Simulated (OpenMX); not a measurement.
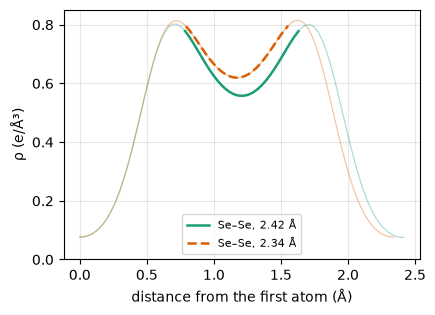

*Se. Valence pseudo-density along straight lines between neighbouring atoms. Thin, pale parts lie inside the atomic spheres.*

Space group P1; changed on purpose from its base cell (cell strained at random at fixed volume); not relaxed (largest force 1.4 eV/Å).

The calculation used OpenMX, OpenMX Kohn-Sham DFT of a periodic cell, PBE, spin-orbit coupling, OpenMX 2013 PBE set.

In a pseudopotential calculation such maps are meaningful between the atoms, not at the nuclei.

Question: Compare the contacts.

Answer: Se–Se (2.42 Å): ρ at the midpoint is about 0.56 e/Å³.
Se–Se (2.34 Å): the density is about 0.62 e/Å³ at the midpoint.

The OpenMX run behind this (3 atoms in its input) needed 2.5 min (wall time) on one thread of Arm Neoverse V2. Command: `openmx Se.dat -nt 1 > Se.std`. The host was shared, so the time is rough.
